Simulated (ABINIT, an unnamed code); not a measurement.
# Quasiparticle gap of KZnF3 (Pm-3m) in ABINIT, part 3 of 3

Aim: the G0W0 gap of KZnF3 (Pm-3m) on LDA, step by step.

ABINIT 10.8.3.22 (patched build); LDA and many-body steps on it, plane waves. Known limits of the many-body steps: not at the basis limit; d shell near the gap, gap tends to lie low; coarse k mesh.

So far. Step 4 (Empty states on the mesh, 2×2×2 mesh, 144 bands): On this mesh the gap is 3.736 eV. Step 5 (Screening, 2×2×2 mesh, 132 bands, screening to 176.9 eV): Local fields lower ε∞ by 6 %. On a Γ-centred mesh this coarse the value itself is usually too large, while a short band sum pulls it down.

## (6) Self-energy, 2×2×2 mesh, 132 bands, screening to 176.9 eV

The self-energy is evaluated for the states that the input lists, and the levels follow from it, in one-shot runs by the linearised quasiparticle equation.

This step: G0W0 on LDA, plane waves, norm-conserving pseudopotentials.

The input, run.abi:

```
acell 3*1.0 Angstrom
rprim 
  4.050000000000 0.000000000000 0.000000000000
  0.000000000000 4.050000000000 0.000000000000
  0.000000000000 0.000000000000 4.050000000000
ntypat 3
znucl 19 30 9
natom 5
typat 1 2 3 3 3
xred 
  0.000000000000 0.000000000000 0.000000000000
  0.500000000000 0.500000000000 0.500000000000
  0.500000000000 0.500000000000 0.000000000000
  0.000000000000 0.500000000000 0.500000000000
  0.500000000000 0.000000000000 0.500000000000
pp_dirpath "pseudos"
pseudos "K.upf, Zn.upf, F.upf"
ecut 36
ngkpt 2 2 2
nshiftk 1
shiftk 0 0 0
kptopt 1
chksymbreak 0
istwfk *1
occopt 1
irdwfk 1
optdriver 4
nband 132
gwcalctyp 0
ecutsigx 36
symsigma 1
nkptgw 2
kptgw 
  0.5000000000 0.5000000000 0.5000000000
  0.0000000000 0.0000000000 0.0000000000
bdgw 
  24 28
  23 28
ecuteps 6.5
irdscr 1
ppmodel 1
indata_prefix "in"
outdata_prefix "out"
tmpdata_prefix "tmp"
```

Run with:

```console
> abinit run.abi > log
```

Numbers of over 12 decimals in the logs are rounded to 6 here.

Output:

```text
.Version 10.8.3.22 of ABINIT. v10.8.2 released Aug 2026.

 Symmetries : space group Pm -3 m (#221); Bravais cP (primitive cubic)
[... echo of the input left out ...]
== DATASET  1 ==================================================================
-   mpi_nproc: 1, omp_nthreads: -1 (-1 if OMP is not activated)

--- !DatasetInfo
iteration_state: {dtset: 1, }
dimensions: {natom: 5, nkpt: 4, mband: 132, nsppol: 1, nspinor: 1, nspden: 1, mpw: 4680, }
cutoff_energies: {ecut:  36.0, pawecutdg:  -1.0, }
electrons: {nelect:   5.00000000E+01, charge:   0.00000000E+00, occopt:   1.00000000E+00, tsmear:   1.00000000E-02, }

 SIGMA: Calculation of the GW corrections

 Based on a program developped by R.W. Godby, V. Olevano, G. Onida, and L. Reining.
 Incorporated in ABINIT by V. Olevano, G.-M. Rignanese, and M. Torrent.
.Using double precision arithmetic ; gwpc =  8

[... cell and pseudopotentials left out ...]
--------------------------------------------------------------------------------

 ==== K-mesh for the wavefunctions ====
 Number of points in the irreducible wedge :     4
[... list of points left out ...]
 Together with 48 symmetry operations and time-reversal symmetry
 yields     8 points in the full Brillouin Zone.

 ==== Q-mesh for screening function ====
 Number of points in the irreducible wedge :     4
[... list of points left out ...]
 Together with 48 symmetry operations and time-reversal symmetry
 yields     8 points in the full Brillouin Zone.

 vcoul_init : cutoff-mode = AUXILIARY_FUNCTION
 q-points for optical limit:   1
     1)      0.000010    0.000020    0.000030
 setmesh: FFT mesh size selected  =    45x   45x   45
          total number of points  =        91125

 Number of electrons calculated from density =   50.0000; Expected =   50.0000
 average of density, n =  0.111534
 r_s =    1.2887
 omega_plasma =   32.2151 [eV]

 === KS Band Gaps ===
  >>>> For spin  1
   Minimum direct gap =   5.4333 [eV], located at k-point      :   0.0000  0.0000  0.0000
   Fundamental gap    =   3.7358 [eV], Top of valence bands at :   0.5000  0.5000  0.5000
                                       Bottom of conduction at :   0.0000  0.0000  0.0000
 SIGMA fundamental parameters:
 PLASMON POLE MODEL  1
 number of plane-waves for SigmaX                 4625
 number of plane-waves for SigmaC and W            365
 number of plane-waves for wavefunctions          4625
 number of bands                                   132
 number of independent spin polarizations            1
 number of spinorial components                      1
 number of k-points in IBZ                           4
 number of q-points in IBZ                           4
 number of symmetry operations                      48
 number of k-points in BZ                            8
 number of q-points in BZ                            8
 number of frequencies for dSigma/dE                 9
 frequency step for dSigma/dE [eV]                0.25
 number of omega for Sigma on real axis              0
 max omega for Sigma on real axis  [eV]           0.00
 zcut for avoiding poles [eV]                     0.10

 EPSILON^-1 parameters (SCR file):
 dimension of the eps^-1 matrix on file            365
 dimension of the eps^-1 matrix used               365
 number of plane-waves for wavefunctions          4625
 number of bands                                   132
 number of q-points in IBZ                           4
 number of frequencies                               2
 number of real frequencies                          1
 number of imag frequencies                          1

 matrix elements of self-energy operator (all in [eV])

 Perturbative Calculation

--- !SelfEnergy_ee
iteration_state: {dtset: 1, }
kpoint     : [   0.500,    0.500,    0.500, ]
spin       : 1
KS_gap     :    8.371
QP_gap     :   12.397
Delta_QP_KS:    4.026
data: !SigmaeeData |
     Band     E0 <VxcDFT>   SigX SigC(E0)      Z dSigC/dE  Sig(E)    E-E0       E
       24   1.578 -28.882 -36.326   5.420   0.822  -0.217 -30.545  -1.663  -0.085
       25   1.578 -28.882 -36.326   5.420   0.822  -0.217 -30.545  -1.663  -0.085
       26   9.949 -11.845  -5.795  -3.372   0.882  -0.134  -9.482   2.363  12.312
       27   9.949 -11.845  -5.795  -3.372   0.882  -0.134  -9.482   2.363  12.312
       28   9.949 -11.845  -5.795  -3.372   0.882  -0.134  -9.482   2.363  12.312

--- !SelfEnergy_ee
iteration_state: {dtset: 1, }
kpoint     : [   0.000,    0.000,    0.000, ]
spin       : 1
KS_gap     :    5.433
QP_gap     :    9.162
Delta_QP_KS:    3.728
data: !SigmaeeData |
     Band     E0 <VxcDFT>   SigX SigC(E0)      Z dSigC/dE  Sig(E)    E-E0       E
       23  -0.120 -22.302 -29.749   5.364   0.805  -0.242 -23.978  -1.676  -1.796
       24  -0.120 -22.302 -29.749   5.364   0.805  -0.242 -23.978  -1.676  -1.796
       25  -0.120 -22.302 -29.749   5.364   0.805  -0.242 -23.978  -1.676  -1.796
       26   5.314 -13.917  -8.336  -3.228   0.872  -0.147 -11.865   2.052   7.366
       27  10.205 -10.303  -4.442  -3.217   0.890  -0.123  -7.949   2.354  12.559
       28  10.205 -10.303  -4.442  -3.217   0.890  -0.123  -7.949   2.354  12.559

== END DATASET(S) ==============================================================
================================================================================

 -outvars: echo values of variables after computation  --------
           etotal      0.0000000000E+00
            nband         132
             nkpt           4
          spgroup         221
 [... the other variables as echoed above ...]

 Calculation completed.
```

Numbers from this step:

```yaml
g0w0_gap_on_the_points_computed: 7.451 eV
starting_gap_on_the_mesh: 3.736 eV
k_of_the_valence_top: 0.5, 0.5, 0.5
k_of_the_conduction_bottom: 0, 0, 0
z_at_the_valence_top: 0.822
z_at_the_conduction_bottom: 0.872
least_direct_g0w0_gap_on_the_computed_points: 9.162 eV
```

The gap on the mesh goes from 3.74 eV to 7.45 eV, a correction of +3.72 eV.

Limits: finite bands, cutoff and mesh; d shell near the gap, gap tends to lie low; coarse k mesh. v1 is the top filled band, c1 the lowest empty one. The levels before and after the correction (eV, zero at the valence-band top of each column):

```csv
,conduction bottom,valence top
Kohn-Sham,3.74,0.00
G0W0,7.45,0.00
```

|  | level | energy (eV) |
| --- | --- | --- |
| Kohn-Sham | (0.5 0.5 0.5) v2-v1 | 0.000 |
| Kohn-Sham | (0.5 0.5 0.5) c1-c3 | 8.371 |
| Kohn-Sham | Γ v3-v1 | -1.697 |
| Kohn-Sham | Γ c1 | 3.736 |
| Kohn-Sham | Γ c2-c3 | 8.627 |
| G0W0 | (0.5 0.5 0.5) v2-v1 | 0.000 |
| G0W0 | (0.5 0.5 0.5) c1-c3 | 12.397 |
| G0W0 | Γ v3-v1 | -1.711 |
| G0W0 | Γ c1 | 7.451 |
| G0W0 | Γ c2-c3 | 12.644 |

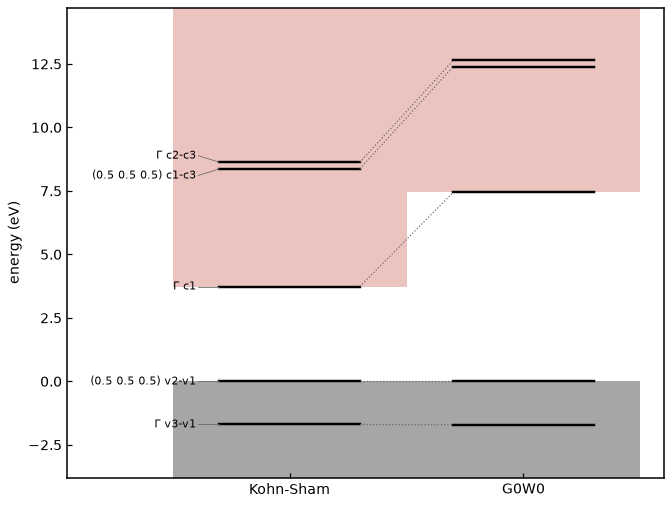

Levels before and after the correction. Shaded: valence and conduction bands.

## (8) Outcome

```json
{
  "LDA gap": "3.74 eV, indirect",
  "G0W0 gap on the mesh": "7.45 eV",
  "GW settings": "2×2×2 mesh, 132 bands, screening to 176.9 eV, Godby-Needs plasmon pole",
  "known limits": "not at the basis limit; d shell near the gap, gap tends to lie low; coarse k mesh"
}
```

What this shows: G0W0 moves the gap on the mesh from 3.74 eV to 7.45 eV (+3.72 eV), with Z of 0.82 and 0.87 at the edges. Local fields lower the RPA ε∞ on this mesh from 2.58 to 2.43; a Γ-centred mesh this coarse tends to raise both, most where the direct gap is narrow, while a short band sum lowers them. Only 2 of the mesh's irreducible points were corrected, so a valley elsewhere could overtake. Bands and cutoff are finite, so the gap is not at the basis limit. The miss can reach some tenths of an eV and take either sign; the mesh is an error of its own. In the G0W0 run levels were corrected at 2 k points alone, so a gap called «on the mesh» is the least over those, and an edge elsewhere would be missed. The 2×2×2 mesh is coarse for this cell, which bears on the long-range parts of exchange and screening. This is the ideal cubic cell; many perovskites, halides above all, are cubic only on average, and local tilts or off-centring can widen the gap. A d shell, filled or nearly so, lies near the gap. One-shot GW converges very slowly in bands there, not always from below, and on a semilocal start the gap tends to come out low; starts rich in exact exchange can overshoot instead.

[Paths, hosts, dates, memory and timing lines, banners, echoed tables and standing remarks are left out of the program output.]

[Logs are printed without paths, hosts, clocks, repeated set-up lines and the standing remarks that a program may print on its own settings, such as how far it seeks lower states.]

[Runs of the session that timed out or met a known fault of the program may be left out.]

[Hosts, paths, dates, database ids (printed as entryN), source tags and the programs' standing remarks are cut or masked in the printed files.]

[G0W0 gaps are taken among the corrected bands and points alone; a level outside them can change the order at an edge.]

[Where the unnamed code stands beside ABINIT at settings called matched, ABINIT's density can come from a denser mesh and the files from another edition; pairs whose starting gaps differed by over 0.03 eV were left out, so agreement reads better than it is.]
